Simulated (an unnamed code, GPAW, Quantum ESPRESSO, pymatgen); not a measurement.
## V3Si: relaxed cells against the measured structure

The experiment: a structure determination of V3Si (Physica Status Solidi, Sectio A: Applied Research 44 499 1977; from the Crystallography Open Database) gives coordinates of symmetry Pm-3n and, in the standard setting, a = 4.7249 Å; the temperature isn't stated. Of 3 other database entries left by a screen for date, conditions and known doubts (one for each paper, copies merged, outliers from papers on other subjects dropped), 3 agree within 0.3 % on the edges; their volumes differ by -0.2 to +0.8 %. An edge of 4.7243 Å at 300 K is reported in arxiv:2309.11055. The runs start from another database entry of the same phase, one of these (a = 4.7320 Å). The calculations give a static lattice, without the thermal and zero-point expansion that the measured cell holds, so a cell somewhat smaller than measured can be the better one. How near does each level of theory come, and at what cost?

Calculated with the unnamed code; plane-wave DFT, scalar-relativistic, without spin-orbit coupling; levels PBE, LDA, PBEsol, RPBE, PBE-D3(BJ) and PBE-D4, program as each step says.

## 1. Set-up

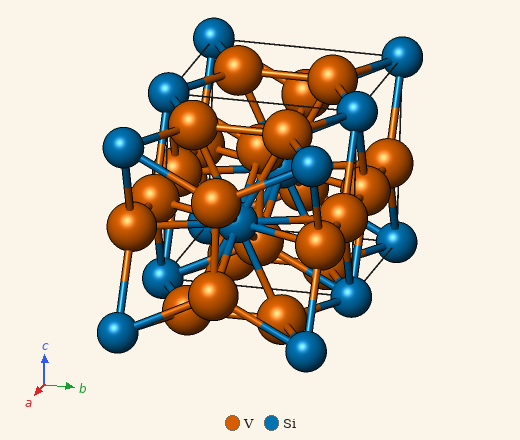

The cell as given, slightly off an axis (vanadium orange, silicon blue). 2×1×1 cells are drawn. Some periodic images of atoms are drawn too.

Structure file:

```cif
data_structure
_symmetry_space_group_name_H-M 'Pm-3n'
_symmetry_Int_Tables_number 223
_cell_length_a 4.7320
_cell_length_b 4.7320
_cell_length_c 4.7320
_cell_angle_alpha 90.000
_cell_angle_beta 90.000
_cell_angle_gamma 90.000
_cell_volume 105.96
loop_
_atom_site_label
_atom_site_type_symbol
_atom_site_symmetry_multiplicity
_atom_site_Wyckoff_symbol
_atom_site_fract_x
_atom_site_fract_y
_atom_site_fract_z
_atom_site_occupancy
V1 V 6 c 0.25000 0.00000 0.50000 1
Si1 Si 2 a 0.00000 0.00000 0.00000 1
```

## 2. PBE, the base run

The work starts with PBE at the base settings of this series. The cutoff is 420 eV.

input.yaml reads:

```yaml
crystal:
  lattice:
    - [4.732, 0.0, 0.0]
    - [0.0, 4.732, 0.0]
    - [0.0, 0.0, 4.732]
  atoms:
    - { symbol: V, position: [0.25, 0.0, 0.5], spin: 2.0 }
    - { symbol: V, position: [0.5, 0.75, 0.0], spin: 2.0 }
    - { symbol: V, position: [0.75, 0.0, 0.5], spin: 2.0 }
    - { symbol: V, position: [0.5, 0.25, 0.0], spin: 2.0 }
    - { symbol: V, position: [0.0, 0.5, 0.75], spin: 2.0 }
    - { symbol: V, position: [0.0, 0.5, 0.25], spin: 2.0 }
    - { symbol: Si, position: [0.0, 0.0, 0.0] }
    - { symbol: Si, position: [0.5, 0.5, 0.5] }
magnetization:
  spin_polarized: true
kpoints:
  mp_grid: { grid: [7, 7, 7] }
scf:
  occupations: { method: fermi_dirac, width: 0.05 }
hamiltonian:
  xc: pbe
  pseudopotentials: { kind: paw, paw: { folder: soft_1 } }
relax:
  f_tol: 0.01
  max_steps: 60
  cell: { stress_tol: 0.02 }
output:
  forces: true
  stress: true
  write_density: true
  write_potential: true
  elf: true
  volumetric_format: npy
```

Run with:

```console
dft run input.yaml --threads 4 --pin off --max-ram 16384MiB --backend cpu --events-out ev --progress --plain --runs-dir out
```

Numbers of over 12 decimals in the logs are rounded to 6 here.

The log of the run:

```text
Engine: dft, aarch64-unknown-linux-gnu
Pseudopotentials: kind: paw
Pseudopotential: V, paw, valence charge 13, recommended cutoff 420 eV (normal), soft_1/V.paw
Pseudopotential: Si, paw, valence charge 4, recommended cutoff 420 eV (normal), soft_1/Si.paw
Functional definition: PBE
  parameter kappa = 0.804
  parameter beta = 0.066725
  exchange = pbe_x(kappa = kappa, mu = beta*pi^2/3)
  correlation = pbe_c(beta = beta)
Crystal: 8 atoms, lattice volume = 105.958 Å³
Basis set: ecut = 420 eV, 2103 PW (Γ), exchange–correlation on 64×64×64 points (8 copies of the dense FFT grid, shifted against one another)
Bands: 59, of which v1, the nominal top of the filled ones, is band 43 counted from 1 (42 counted from 0)
Symmetry: 48 space group operations
Space group: Pm-3n (ITA 223), of the structure as read, at distance tolerance 4.7e-5 Å
Magnetic group: BNS 223.104 (UNI 1606), of the structure as read, at distance tolerance 4.7e-5 Å
k-points: 20 of 343
Non-local potential: V, projectors of the file, l = 0: 3, l = 1: 2, l = 2: 3, l = 3: 1
Non-local potential: Si, projectors of the file, l = 0: 2, l = 1: 2, l = 2: 1
PAW form: soft (Blöchl's): semilocal exchange-correlation on the pseudo side does not see the compensation charge
PAW one-centre angular grid: V, 590 points (default); XC on 64 Gauss nodes
PAW one-centre angular grid: Si, 110 points (default); XC on 64 Gauss nodes
Initial density: superposition of atomic densities (chi_scale 0.1, normalization cell)
Starting moments: Σ|m| = 12 μB on 6 of 8 sites
Initial wavefunctions: pseudopotential atomic-orbital guess
Functional: x = pbe(κ = 0.804, μ = 0.219515), c = pbe(β = 0.066725)
SCF iter   1: F=—  HF=-18745.374677 eV  |F-HF|=—  |Δ(HF+E_count)|=         —  Δρ=8.80e-2 (↑8.80e-2 ↓4.16e-2)  dr2=3.83e0  dr2_m=3.66e0  M=6.565 μB ∫|m|=6.785 μB  β_m=0.30  ethr=3.10e-3  ⟨swp⟩=6.1  Hψ=7984  notcnv=0
Mixer restart at iter 1: flushing history
preconditioner: auto → Kerker (q_TF=auto, 2.635 Å⁻¹)  [metal: Δε(μ)=0.008 eV  Ē_g=5.831 eV  σ=0.050 eV  W_gap=0.04  n_scr=26 (ndim 8)  ℏωp=22.2 eV  f_vac=0.000  D(μ)=6.98/eV (n_scr^D=80)]
spin=Collinear: Kerker preconditioning applied to the charge; magnetization (m = ρ↑ − ρ↓) channel mixes plain (no charge-response kernel on spin).
SCF iter   2: F=—  HF=-18744.793423 eV  |F-HF|=—  |Δ(HF+E_count)|=   5.81e-1  Δρ=5.94e-2 (↑5.94e-2 ↓4.06e-2)  dr2=1.19e0  dr2_m=2.20e0  M=6.014 μB ∫|m|=6.239 μB  β_m=0.63  ethr=3.10e-3  ⟨swp⟩=2.0  Hψ=3521  notcnv=0  defer=178
SCF iter   3: F=—  HF=-18748.834800 eV  |F-HF|=—  |Δ(HF+E_count)|=    4.04e0  Δρ=2.43e-2 (↑2.43e-2 ↓2.31e-2)  dr2=1.24e-1  dr2_m=5.21e-1  M=3.907 μB ∫|m|=4.104 μB  β_m=0.82  ethr=1.38e-3  ⟨swp⟩=2.2  Hψ=3684  notcnv=0  defer=178
SCF iter   4: F=—  HF=-18749.662318 eV  |F-HF|=—  |Δ(HF+E_count)|=         —  Δρ=9.10e-3 (↑9.10e-3 ↓7.49e-3)  dr2=2.19e-2  dr2_m=5.91e-2  M=1.417 μB ∫|m|=1.508 μB  β_m=0.82  ethr=1.44e-4  ⟨swp⟩=3.2  Hψ=4859  notcnv=0  defer=165
Mixer restart at iter 4: flushing history
SCF iter   5: F=—  HF=-18749.829513 eV  |F-HF|=—  |Δ(HF+E_count)|=   1.67e-1  Δρ=6.14e-3 (↑6.14e-3 ↓4.02e-3)  dr2=1.15e-2  dr2_m=2.37e-2  M=1.074 μB ∫|m|=1.128 μB  β_m=0.80  ethr=2.55e-5  ⟨swp⟩=2.4  Hψ=4108  notcnv=0  defer=243
SCF iter   6: F=—  HF=-18749.842447 eV  |F-HF|=—  |Δ(HF+E_count)|=   1.29e-2  Δρ=2.72e-3 (↑1.05e-3 ↓2.72e-3)  dr2=4.37e-3  dr2_m=2.76e-3  M=0.592 μB ∫|m|=0.607 μB  β_m=0.94  ethr=1.34e-5  ⟨swp⟩=2.0  Hψ=4167  notcnv=0  defer=243
SCF iter   7: F=—  HF=-18749.849212 eV  |F-HF|=—  |Δ(HF+E_count)|=   6.76e-3  Δρ=1.05e-3 (↑1.05e-3 ↓1.02e-3)  dr2=1.79e-4  dr2_m=9.91e-4  M=0.430 μB ∫|m|=0.438 μB  β_m=0.97  ethr=5.08e-6  ⟨swp⟩=2.0  Hψ=4358  notcnv=0  defer=237
SCF iter   8: F=—  HF=-18749.849900 eV  |F-HF|=—  |Δ(HF+E_count)|=   6.88e-4  Δρ=1.06e-3 (↑4.05e-4 ↓1.06e-3)  dr2=1.82e-3  dr2_m=2.26e-4  M=0.265 μB ∫|m|=0.269 μB  β_m=0.97  ethr=2.08e-7  ⟨swp⟩=2.5  Hψ=4337  notcnv=0  defer=236
SCF iter   9: F=—  HF=-18749.849968 eV  |F-HF|=—  |Δ(HF+E_count)|=   6.82e-5  Δρ=2.69e-4 (↑2.69e-4 ↓1.86e-4)  dr2=1.82e-5  dr2_m=4.59e-5  M=0.133 μB ∫|m|=0.134 μB  β_m=0.98  ethr=2.08e-7  ⟨swp⟩=2.5  Hψ=4200  notcnv=0  defer=237
SCF iter  10: F=—  HF=-18749.850032 eV  |F-HF|=—  |Δ(HF+E_count)|=   6.35e-5  Δρ=6.35e-5 (↑6.35e-5 ↓5.93e-5)  dr2=6.72e-7  dr2_m=3.47e-6  M=0.035 μB ∫|m|=0.036 μB  β_m=0.99  ethr=2.11e-8  ⟨swp⟩=2.0  Hψ=4138  notcnv=0  defer=237
SCF iter  11: F=—  HF=-18749.850036 eV  |F-HF|=—  |Δ(HF+E_count)|=   4.79e-6  Δρ=2.10e-5 (↑1.66e-5 ↓2.10e-5)  dr2=5.51e-8  dr2_m=3.28e-7  M=0.011 μB ∫|m|=0.011 μB  β_m=1.00  ethr=7.81e-10  ⟨swp⟩=2.5  Hψ=4224  notcnv=0  defer=237
SCF iter  12: F=—  HF=-18749.850037 eV  |F-HF|=—  |Δ(HF+E_count)|=   4.16e-7  Δρ=1.57e-6 (↑1.21e-6 ↓1.57e-6)  dr2=1.40e-9  dr2_m=1.01e-9  M=0.001 μB ∫|m|=0.001 μB  β_m=1.00  ethr=6.40e-11  ⟨swp⟩=3.0  Hψ=4633  notcnv=0  defer=237
SCF iter  13: F=—  HF=-18749.850037 eV  |F-HF|=—  |Δ(HF+E_count)|=   5.47e-9  Δρ=1.72e-7 (↑1.72e-7 ↓1.52e-7)  dr2=4.48e-11  dr2_m=3.12e-12  M=-0.000 μB ∫|m|=0.000 μB  β_m=1.00  ethr=1.62e-12  ⟨swp⟩=2.0  Hψ=4138  notcnv=0  defer=237
SCF iter  14: F=-18749.850037 eV  HF=-18749.850037 eV  |F-HF|=7.28e-12  |Δ(HF+E_count)|=  7.28e-12  Δρ=4.30e-8 (↑2.81e-8 ↓4.30e-8)  dr2=3.45e-12  dr2_m=4.47e-13  M=-0.000 μB ∫|m|=0.000 μB  ethr=1.00e-12  ⟨swp⟩=3.3  Hψ=8408  notcnv=0
WARN: the starting moments were not kept: the SCF closed with an absolute magnetisation of 2.6e-5 μB, where they sum to 12 μB in size (6 sites). That is at most 0.1 of that sum. Measured as dr2_m measures the in/out step, that magnetisation stands 5.6e-11 eV from none, at or under the dr2_threshold of 1.0e-7 eV: it is no larger than a step whose dr2_m would equal this threshold. The system may hold no moment; this SC [...]
SCF 1 converged in 14 iterations: F = -18749.850037 eV  dr2 = 3.45e-12
  greatest PAW one-centre occupation: 1.000 electrons in one spin orbital (limit 2), on the V atom at site 3 (counted from 0), in its partial waves of l = 0
relax step   1: F+E_penalty+E_count = -18749.85003675 eV  Δ(F+E_penalty+E_count) = +0.000e0 eV  max|allowed force component| = 2.111e-17 eV/Å  Δτ_max = 0.0000 Å  P = -3.566 GPa  Ω = 105.958 Å³  (14 SCF iters, accepted)
[...]
relax step   2: F+E_penalty+E_count = -18749.87534922 eV  Δ(F+E_penalty+E_count) = -2.531e-2 eV  max|allowed force component| = 5.349e-17 eV/Å  Δτ_max = 0.0000 Å  P = +0.186 GPa  Ω = 103.833 Å³  energy of the carried Pulay correction = +2.468e-3 eV  (9 SCF iters, dr2 threshold 8.00e-7 eV, accepted)
[...]
relax step   3: F+E_penalty+E_count = -18749.87528619 eV  Δ(F+E_penalty+E_count) = +6.303e-5 eV  max|allowed force component| = 5.349e-17 eV/Å  Δτ_max = 0.0000 Å  P = -0.006 GPa  Ω = 103.936 Å³  energy of the carried Pulay correction = +2.347e-3 eV  (8 SCF iters, dr2 threshold 8.67e-8 eV, accepted)
[...]
relax step   4: F+E_penalty+E_count = -18749.87292304 eV  Δ(F+E_penalty+E_count) = +2.363e-3 eV  max|allowed force component| = 4.149e-17 eV/Å  Δτ_max = 0.0000 Å  P = -0.005 GPa  Ω = 103.936 Å³  stress off target by 4.77e-3 GPa  SCF on the basis re-selected at this cell (its energy is not comparable with the rows above)  (9 SCF iters)
basis re-selected at this cell: Δ(F+E_penalty+E_count) = +2.363e-3 eV, ΔP = +0.001 GPa vs the last step (what re-selecting the basis moved, of the pressure what is left beyond the Pulay correction that the steps carried, after the strain that the cell walked since its last selection, with what the two solves' SCF thresholds leave and, on support functions, any second-order correction that the steps lacked; it is no m [...]
SCF converged after 9 iterations
Magnetization: -0.0000 μB (43.0000 up, 43.0000 down)
Absolute magnetization: 0.0000 μB (∫|ρ↑−ρ↓|, with the PAW one-centre terms)
Spin contamination: 0.0000 ħ² per cell (⟨S²⟩ above its minimum at these occupations)
Per-site moments (μB) at R_I (Å): [(-1.1699701531804772e-6, 0.969728), (-1.1699701530427653e-6, 0.969728), (-1.1699701531453969e-6, 0.969728), (-1.1699701528923979e-6, 0.969728), (-1.1699701531601384e-6, 0.969728), (-1.1699701532400829e-6, 0.969728), (2.574771616560127e-8, 1.084189), (2.5747716280806254e-8, 1.084189)]
Free energy (F): -18749.872923 eV
Harris-Foulkes:  -18749.872923 eV  (|F-HF|=7.28e-12)
Internal energy: -18749.759938 eV  (E = F + TS)
E sigma→0 (E₀):  -18749.816430 eV
Entropy (-TS):   -0.112985 eV (-14.123 meV/atom)
Fermi energy:    15.804617 eV
--- Per-component energies (eV) ---
  E_band       = -852.277867
  E_kinetic    = 1867.041810
  E_local      = -6722.913640  (includes V_loc(G=0)·N_el)
  E_nonlocal   = 536.552771
  E_hartree    = 2863.115863
  E_xc         = -808.835858
  E_vxc        = -976.553441  (∫ρ·V_xc dr)
  E_paw        = -7779.435631  (= ΣΔE_a)
  E_vpaw       = -1282.642248  (= ΣTr[D̂ρ^β])
  E_aug_tail   = 0.005138  (compensation charges beyond the density's cutoff)
  E_ewald      = -8705.290392
  E_smearing   = -0.112985  (= −TS)
  E_closure    = -0.000000  (closes the sum)
  Σ components = -18749.872923   (vs F -18749.872923, Δ=0.00e0)
--- Forces (eV/Å), atoms counted from 1 ---
  atom   1  V     -0.00000000     0.00000000    -0.00000000
  atom   2  V      0.00000000    -0.00000000    -0.00000000
  atom   3  V      0.00000000    -0.00000000     0.00000000
  atom   4  V     -0.00000000     0.00000000     0.00000000
  atom   5  V      0.00000000    -0.00000000    -0.00000000
  atom   6  V     -0.00000000     0.00000000     0.00000000
  atom   7  Si     0.00000000     0.00000000     0.00000000
  atom   8  Si    -0.00000000     0.00000000     0.00000000
  max |Σ_I F_I| component: 1.50e-17 eV/Å
--- Stress (GPa, compression-positive) ---
       -0.004773      -0.000000      -0.000000
       -0.000000      -0.004773       0.000000
        0.000000       0.000000      -0.004773
  P = ⅓ Tr σ = -0.0048 GPa (-0.048 kbar)
--- Band table (eV; the first three rows and the last of 40) ---
  k-point 0 ↑: bands = [... 39 lower, 15.2083, 15.2083, 15.2083, 15.7904, 15.7904, 17.8150, 17.8150, 17.8150, ... 12 higher]
  k-point 1 ↑: bands = [... 39 lower, 15.2091, 15.2358, 15.2358, 15.8144, 15.8465, 17.5815, 17.7477, 17.7477, ... 12 higher]
  k-point 2 ↑: bands = [... 39 lower, 15.2003, 15.2089, 15.2089, 15.7983, 15.8501, 16.9607, 17.6392, 17.6392, ... 12 higher]
  k-point 19 ↓: bands = [... 39 lower, 15.6024, 15.7233, 15.7953, 15.7953, 15.8751, 15.8751, 15.8819, 16.1506, ... 12 higher]
--- Relaxed structure (3 steps of the walk, 3 accepted, 1 SCFs on fresh bases) ---
  F+E_penalty+E_count = -18749.87292304 eV   max|allowed force component| = 4.149e-17 eV/Å   (the final SCF, on the basis selected at the relaxed cell)
  cell:  # Å, volume = 103.9364 Å³
    - [4.701711, 0, 0.0]
    - [0, 4.701711, 0]
    - [0.0, 0, 4.701711]
  atoms:
    - { symbol: V, position: [0.25, 0, 0.5] }
    - { symbol: V, position: [0.5, 0.750000, 0] }
    - { symbol: V, position: [0.750000, 0, 0.5] }
    - { symbol: V, position: [0.5, 0.25, 0] }
    - { symbol: V, position: [0, 0.5, 0.750000] }
    - { symbol: V, position: [0, 0.5, 0.25] }
    - { symbol: Si, position: [0, 0, 0] }
    - { symbol: Si, position: [0.5, 0.5, 0.5] }
```

It took 24 s on 4 threads of Arm Neoverse V1, shared host; peak memory 0.59 GiB; 89 s of CPU time.

Step by step:

```csv
step,energy less that of the first step (eV),largest force component (eV/Å),pressure (GPa),volume (Å³)
1,0.0000,0.0000,-3.57,105.96
2,-0.0253,0.0000,0.19,103.83
3,-0.0252,0.0000,-0.01,103.94
4*,-0.0229,0.0000,0.00,103.94
```

Relaxation steps marked * repeat the geometry before them on a plane-wave basis chosen anew for their cell, so energy and pressure can jump there.

Forces are held to the 48 operations that the run works with; a distortion that breaks them can't arise in this run.

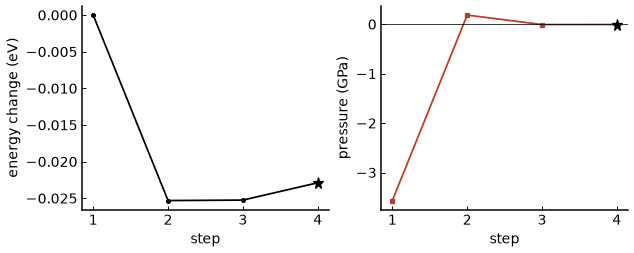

Energy and pressure along the relaxation. Stars mark steps on a basis chosen anew.

```csv
"conventional cell, symmetrised",before,after,change
a (Å),4.732,4.702,-0.6 %
b (Å),4.732,4.702,-0.6 %
c (Å),4.732,4.702,-0.6 %
volume (Å³/atom),13.24,12.99,-1.9 %
```

The relaxed structure:

```xyz
8
Lattice="4.7017 0.0000 0.0000 0.0000 4.7017 0.0000 0.0000 0.0000 4.7017" Properties=species:S:1:pos:R:3 pbc="T T T"
V     1.1754    0.0000    2.3509
V     2.3509    3.5263    0.0000
V     3.5263    0.0000    2.3509
V     2.3509    1.1754    0.0000
V     0.0000    2.3509    3.5263
V     0.0000    2.3509    1.1754
Si    0.0000    0.0000    0.0000
Si    2.3509    2.3509    2.3509
```

Conventional cell: a = 4.7017 Å (-0.49 %); volume 12.992 Å³ an atom; the starting moments died out.

PBE: volume error -1.5 %.

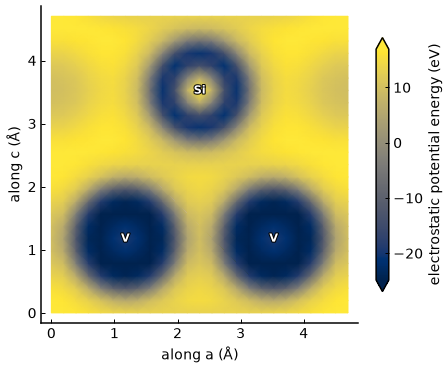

Electrostatic potential energy in the ac plane at fractional y = 0.000, with atoms of V and Si within 0.2 Å of it. With pseudopotentials it is smooth inside the atoms' cores, unlike the true potential. The map starts off the cell's origin, so that atoms lie inside it.

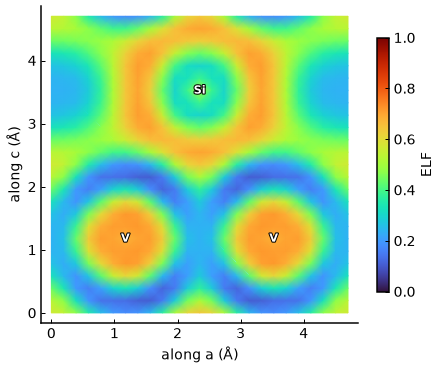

ELF in the ac plane at fractional y = 0.000, with atoms of V and Si within 0.2 Å of it. It is the smooth field of the valence electrons, not physical close to the nuclei. The map starts off the cell's origin, so that atoms lie inside it.

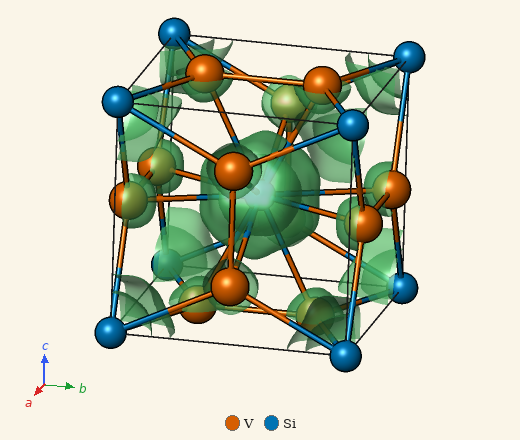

Surface of ELF = 0.64.

## 3. LDA

The local density approximation comes next; it usually gives cells that are too small.

input.yaml: that of step 2 with these lines changed.

```diff
@@ -21,4 +21,4 @@
 hamiltonian:
-  xc: pbe
-  pseudopotentials: { kind: paw, paw: { folder: soft_1 } }
+  xc: lda
+  pseudopotentials: { kind: paw, paw: { folder: soft_1 }, xc_functional: pbe }
 relax:
@@ -30,5 +30 @@
   stress: true
-  write_density: true
-  write_potential: true
-  elf: true
-  volumetric_format: npy
```

The log of the run:

```text
[...]
Crystal: 8 atoms, lattice volume = 105.958 Å³
Basis set: ecut = 420 eV, 2103 PW (Γ)
Bands: 59, of which v1, the nominal top of the filled ones, is band 43 counted from 1 (42 counted from 0)
Symmetry: 48 space group operations
[...]
k-points: 20 of 343
[...]
Starting moments: Σ|m| = 12 μB on 6 of 8 sites
[...]
- [4.607200, 0, 0]
    - [0, 4.607200, 0.0]
    - [0, 0, 4.607200]
  atoms:
    - { symbol: V, position: [0.25, 0, 0.5] }
    - { symbol: V, position: [0.5, 0.750000, 0] }
    - { symbol: V, position: [0.750000, 0, 0.5] }
    - { symbol: V, position: [0.5, 0.25, 0] }
    - { symbol: V, position: [0, 0.5, 0.750000] }
    - { symbol: V, position: [0, 0.5, 0.25] }
    - { symbol: Si, position: [0, 0, 0] }
    - { symbol: Si, position: [0.5, 0.5, 0.5] }
[key lines of the parts left out:]
SCF converged after 4 iterations
Magnetization: -0.0000 μB (43.0000 up, 43.0000 down)
Free energy (F): -18384.222560 eV
Fermi energy:    16.605885 eV
P = ⅓ Tr σ = -0.0000 GPa (-0.000 kbar)
```

The job ended after 28 s (4 threads; peak memory 0.56 GiB; 1.8 min of CPU time).

The PAW files were generated with PBE; the program regenerates their frozen core and local potential for this functional.

Conventional cell: a = 4.6072 Å (-2.49 %); volume 12.224 Å³ an atom; the starting moments died out.

LDA: volume error -7.3 %, against -1.5 % for PBE; the edges move by 2.01 % at most.

## 4. PBEsol

PBEsol was built with lattice constants of solids in mind.

input.yaml: that of step 3 with these lines changed.

```diff
@@ -21,3 +21,3 @@
 hamiltonian:
-  xc: lda
+  xc: pbesol
   pseudopotentials: { kind: paw, paw: { folder: soft_1 }, xc_functional: pbe }
```

The log of the run:

```text
[...]
Crystal: 8 atoms, lattice volume = 105.958 Å³
Basis set: ecut = 420 eV, 2103 PW (Γ), exchange–correlation on 64×64×64 points (8 copies of the dense FFT grid, shifted against one another)
Bands: 59, of which v1, the nominal top of the filled ones, is band 43 counted from 1 (42 counted from 0)
Symmetry: 48 space group operations
[...]
- [0, 0, 4.650267]
  atoms:
    - { symbol: V, position: [0.250000, 0, 0.500000] }
    - { symbol: V, position: [0.500000, 0.75, 0] }
    - { symbol: V, position: [0.75, 0, 0.500000] }
    - { symbol: V, position: [0.500000, 0.250000, 0] }
    - { symbol: V, position: [0, 0.500000, 0.75] }
    - { symbol: V, position: [0, 0.500000, 0.250000] }
    - { symbol: Si, position: [0, 0, 0] }
    - { symbol: Si, position: [0.500000, 0.500000, 0.500000] }
[key lines of the parts left out:]
SCF converged after 9 iterations
Magnetization: 0.0000 μB (43.0000 up, 43.0000 down)
Free energy (F): -18558.902388 eV
Fermi energy:    16.275866 eV
P = ⅓ Tr σ = -0.0082 GPa (-0.082 kbar)
```

The job ended after 25 s (4 threads; peak memory 0.58 GiB).

Conventional cell: a = 4.6503 Å (-1.58 %); volume 12.570 Å³ an atom; the starting moments died out.

PBEsol: volume error -4.7 %, against -1.5 % for PBE; the edges move by 1.09 % at most.

[end of part 1 of 2]

[Logs are printed without paths, hosts, clocks, repeated set-up lines and the standing remarks that a program may print on its own settings, such as how far it seeks lower states.]

[Hosts, paths, dates, database ids (printed as entryN), source tags and the programs' standing remarks are cut or masked in the printed files.]

[Quantum ESPRESSO's closing line is left out.]

[This study's Quantum ESPRESSO runs used version 7.5.]
